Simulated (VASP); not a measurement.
# Bands of Ir₂P along high-symmetry lines, by element

Ir₂P in the cubic space group Fm3̄m; a = 5.535 Å. An LDA calculation by VASP (8 × 8 × 8 k-points). The size of the dots shows how much of each state lies on each element, as shares of the weight projected on atoms.

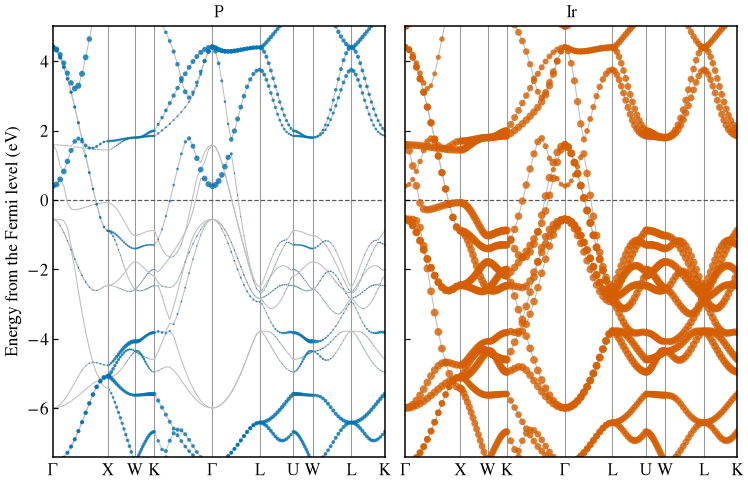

Within 0.3 eV of the Fermi level the states on these lines have 99 % of their weight on Ir and 1 % on P. Spin–orbit coupling is left out; with Ir in the crystal it would split and shift some of these bands, gaps included.

Measured cost: 27 s on 4 MPI ranks of Intel Xeon Platinum 8375C at 2.90GHz (Ice Lake), shared host (VASP, SCF and bands, LDA, PIr2, 3 atoms, k-mesh 8×8×8, cutoff 400 eV).
